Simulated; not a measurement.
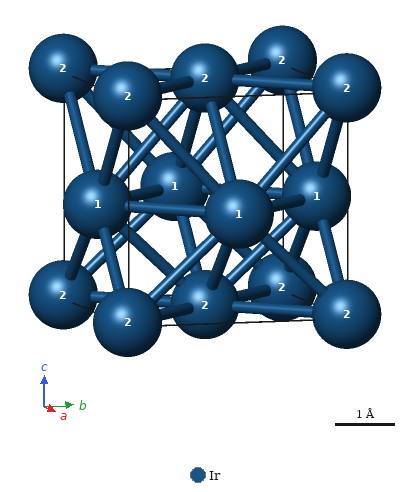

**Figure 1.** The input geometry (ball-and-stick view of the cell 2 times as large as that of the calculation, set on its symmetry axes, seen slightly off an axis; atoms are numbered from 1 in the order of the input).

**Run report: Ir, single-point calculation**

System: Ir (2 atoms in the cell).
Method: DFT PBE, scalar-relativistic, plane waves, PAW, PAW set soft_1, no spin polarisation.

The structure derives from an entry of the Crystallography Open Database. Figures and captions count atoms from 1; the log counts them from 0 in places.

## Input file
```yaml
crystal:
  lattice:
    - [0.0, -1.9351816027, -1.9351816027]
    - [0.0, 1.9351816027, -1.9351816027]
    - [3.8703632054, 0.0, 0.0]
  atoms:
    - { symbol: Ir, position: [0.5159674937, 0.4840325063, 0.4821722158] }
    - { symbol: Ir, position: [-0.0159674937, 0.0159674937, 0.0178277842] }
basis:
  ecutwfc: 420
kpoints:
  mp_grid: { grid: [16, 16, 12] }
hamiltonian:
  xc: pbe
  pseudopotentials: { kind: paw, paw: { folder: soft_1 } }
scf:
  occupations: { method: gaussian, width: 0.15 }
output:
  forces: true
  stress: true
  eigenvalues: true
  write_density: true
  write_potential: true
  elf: true
  volumetric_format: npy
```

Command:
```bash
dft run input.yaml --threads 2 --pin off --max-ram 4096MiB --backend cpu --events-out ev --progress --plain --runs-dir out
```

## The program's output
```
Engine: dft, aarch64-unknown-linux-gnu
Pseudopotentials: kind: paw
Pseudopotential: Ir, paw, valence charge 17, recommended cutoff 420 eV (normal), [file]
Functional definition: PBE
  parameter kappa = 0.804
  parameter beta = 0.06672455060314922
  exchange = pbe_x(kappa = kappa, mu = beta*pi^2/3)
  correlation = pbe_c(beta = beta)
Crystal: 2 atoms, lattice volume = 28.988 Å³
Basis set: ecut = 420 eV, 569 PW (Γ), exchange–correlation on 40×40×54 points (8 copies of the dense FFT grid, shifted against one another)
Bands: 21, of which v1, the nominal top of the filled ones, is band 17 counted from 1 (16 counted from 0)
Symmetry: 4 space group operations
Space group: C2/m (ITA 12), of the structure as read, at distance tolerance 3.1e-5 Å
k-points: 826 of 3072
Non-local potential: Ir, projectors of the file, l = 0: 3, l = 1: 2, l = 2: 2, l = 3: 1
PAW form: soft (Blöchl's): semilocal exchange-correlation on the pseudo side does not see the compensation charge
PAW one-centre angular grid: Ir, 590 points (default); XC on 64 Gauss nodes
Initial density: superposition of atomic densities (chi_scale 0.1, normalization cell)
Initial wavefunctions: pseudopotential atomic-orbital guess
Functional: x = pbe(κ = 0.804, μ = 0.2195149727645171), c = pbe(β = 0.06672455060314922)
SCF iter   1: F=—  HF=-23873.664589 eV  |F-HF|=—  |Δ(HF+E_count)|=         —  Δρ=4.85e-2  dr2=5.26e-1  ethr=3.10e-3  ⟨swp⟩=4.4  Hψ=65860  notcnv=0
preconditioner: auto → none  [metal: Δε(μ)=0.002 eV  Ē_g=7.929 eV  σ=0.150 eV  W_gap=0.01  n_scr=6 (ndim 8)  ℏωp=29.3 eV  f_vac=0.000  D(μ)=1.96/eV (n_scr^D=20)  sad-step TF]
SCF iter   2: F=—  HF=-23873.552366 eV  |F-HF|=—  |Δ(HF+E_count)|=   1.12e-1  Δρ=2.80e-2  dr2=1.78e-1  ethr=1.55e-3  ⟨swp⟩=2.0  Hψ=26639  notcnv=0  defer=34
SCF iter   3: F=—  HF=-23873.501731 eV  |F-HF|=—  |Δ(HF+E_count)|=   5.06e-2  Δρ=2.59e-3  dr2=3.17e-3  ethr=5.23e-4  ⟨swp⟩=2.0  Hψ=27699  notcnv=0  defer=34
SCF iter   4: F=—  HF=-23873.501667 eV  |F-HF|=—  |Δ(HF+E_count)|=   6.41e-5  Δρ=1.67e-3  dr2=2.16e-3  ethr=9.33e-6  ⟨swp⟩=2.1  Hψ=28593  notcnv=0  defer=34
SCF iter   5: F=—  HF=-23873.501073 eV  |F-HF|=—  |Δ(HF+E_count)|=   5.94e-4  Δρ=4.03e-4  dr2=1.18e-4  ethr=6.36e-6  ⟨swp⟩=2.0  Hψ=24549  notcnv=0  defer=34
SCF iter   6: F=—  HF=-23873.501039 eV  |F-HF|=—  |Δ(HF+E_count)|=   3.34e-5  Δρ=6.42e-5  dr2=2.40e-6  ethr=3.47e-7  ⟨swp⟩=2.0  Hψ=24632  notcnv=0  defer=34
SCF iter   7: F=—  HF=-23873.501036 eV  |F-HF|=—  |Δ(HF+E_count)|=   3.17e-6  Δρ=1.14e-5  dr2=1.31e-8  ethr=2.94e-10  ⟨swp⟩=7.4  Hψ=119390  notcnv=0
SCF iter   8: F=-23873.501036 eV  HF=-23873.501036 eV  |F-HF|=2.91e-11  |Δ(HF+E_count)|=   1.00e-8  Δρ=1.39e-6  dr2=2.37e-10  ethr=3.86e-11  ⟨swp⟩=5.1  Hψ=94453  notcnv=0
SCF 1 converged in 8 iterations: F = -23873.501036 eV  dr2 = 2.37e-10
  greatest PAW one-centre occupation: 1.000 electrons in one spin orbital (limit 2), on the Ir atom at site 1 (counted from 0), in its partial waves of l = 0
SCF converged after 8 iterations
Free energy (F): -23873.501036 eV
Harris-Foulkes:  -23873.501036 eV  (|F-HF|=2.91e-11)
Internal energy: -23873.477980 eV  (E = F + TS)
E sigma→0 (E₀):  -23873.489508 eV
Entropy (-TS):   -0.023056 eV (-11.528 meV/atom)
Fermi energy:    25.066612 eV
--- Per-component energies (eV) ---
  E_band       = -189.189009
  E_kinetic    = 1079.829024
  E_local      = -2278.441918  (includes V_loc(G=0)·N_el)
  E_nonlocal   = 379.780539
  E_hartree    = 852.072147
  E_xc         = -460.590108
  E_vxc        = -513.535536  (∫ρ·V_xc dr)
  E_paw        = -18530.298280  (= ΣΔE_a)
  E_vpaw       = -560.965885  (= ΣTr[D̂ρ^β])
  E_aug_tail   = 0.000717  (compensation charges beyond the density's cutoff)
  E_ewald      = -4915.830102
  E_smearing   = -0.023056  (= −TS)
  E_closure    = 0.000000  (closes the sum)
  Σ components = -23873.501036   (vs F -23873.501036, Δ=0.00e0)
--- Forces (eV/Å), atoms counted from 1 ---
  atom   1  Ir     1.75229234     0.96553078     0.00000000
  atom   2  Ir    -1.75229234    -0.96553078     0.00000000
  max |Σ_I F_I| component: 0.00e0 eV/Å
--- Stress (GPa, compression-positive) ---
        6.604263       5.306336       0.000000
        5.306336       5.605258       0.000000
        0.000000       0.000000       2.364807
  P = ⅓ Tr σ = 4.8581 GPa (48.581 kbar)
--- Band table (eV; the first three rows and the last of 826) ---
  k-point 0: bands = ["-67.8484", "-67.7574", "-25.0009", "-24.5806", "-24.5704", "-24.2824", "-24.2779", "-24.2685", "14.1531", "17.3374", "17.8577", "21.1564", "21.1964", "21.4076", "23.7076", "23.8248", "25.8341", "26.3148", "26.4696", "26.9602", "35.0258"]
  k-point 1: bands = ["-67.8472", "-67.7586", "-24.9908", "-24.5769", "-24.5665", "-24.2864", "-24.2836", "-24.2784", "14.2537", "17.3788", "17.8958", "21.1214", "21.2502", "21.4219", "23.6151", "23.8365", "25.7959", "26.1744", "26.3192", "26.5252", "35.6080"]
  k-point 2: bands = ["-67.8438", "-67.7621", "-24.9613", "-24.5664", "-24.5553", "-24.3144", "-24.2979", "-24.2922", "14.5505", "17.4904", "18.0087", "20.9439", "21.4090", "21.5499", "23.3120", "23.8985", "25.4855", "25.6849", "25.7899", "25.9615", "37.0430"]
  k-point 825: bands = ["-67.7650", "-67.7624", "-24.9140", "-24.8686", "-24.7081", "-24.6750", "-24.5342", "-24.5309", "18.8613", "18.8697", "19.7913", "19.8267", "20.7875", "20.7916", "23.4331", "23.4673", "26.4205", "26.4453", "32.4060", "32.7828", "33.1864"]
```

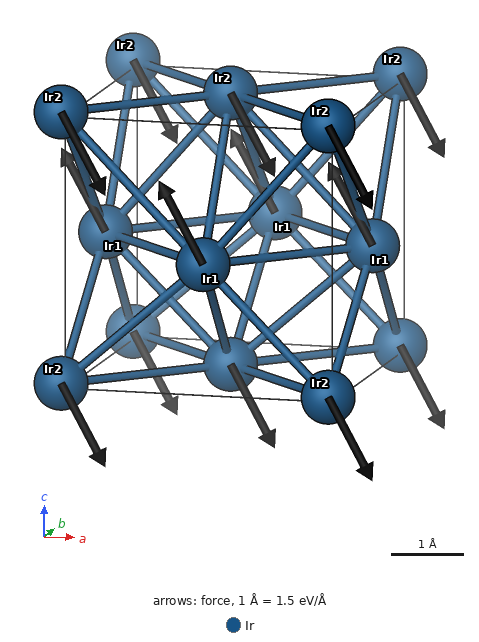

**Figure 2.** Forces on the atoms as black arrows (ball-and-stick view of the cell 2 times as large as that of the calculation, set on its symmetry axes, seen slightly off an axis; atoms are numbered from 1 in the order of the input). The largest act on Ir1, Ir2 (2.00 eV/Å). The geometry is not a stationary point of this energy.

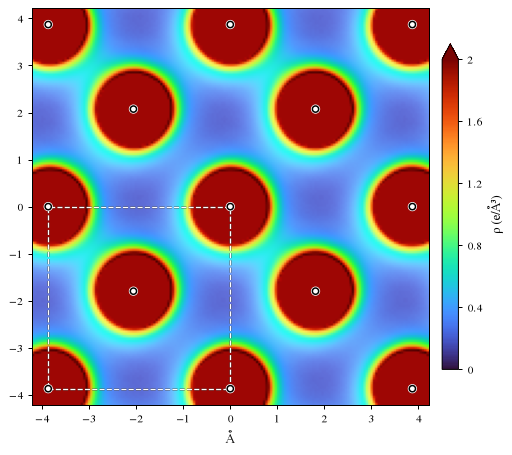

**Figure 3.** Valence electron density on the (010) plane of the conventional cell. Circles mark the nuclei in the plane (Ir). Atoms in the plane: Ir. Ir–Ir (2.55 Å): ρ is about 0.61 e/Å³ halfway. Ir–Ir (2.75 Å): the density is about 0.42 e/Å³ at the midpoint. Ir–Ir (2.92 Å): ρ at the midpoint is about 0.31 e/Å³. Away from the nuclei the density in this plane falls to 0.16 e/Å³ at its lowest. Core electrons are frozen (PAW), so the fields are smoothed inside the atomic spheres.

## Results in brief

| quantity | value |
| --- | --- |
| outcome | converged |
| space group (tolerance 0.01 Å) | C2/m (12) |
| electrons treated | 34 |
| free energy | −23873.5010 eV |
| Fermi energy | 25.067 eV |
| gap on the k-point mesh | none (metallic) |
| pressure | 4.86 GPa |
| largest force (length of the vector) | 2.001 eV/Å |
| hardware | 2 threads of Arm Neoverse N1, 98 GiB of memory available, shared host |
| wall time | 34 s (CPU time 67 s) |
| peak memory | 0.61 GiB |

## Notes

Spin–orbit coupling is left out, which matters for Ir.
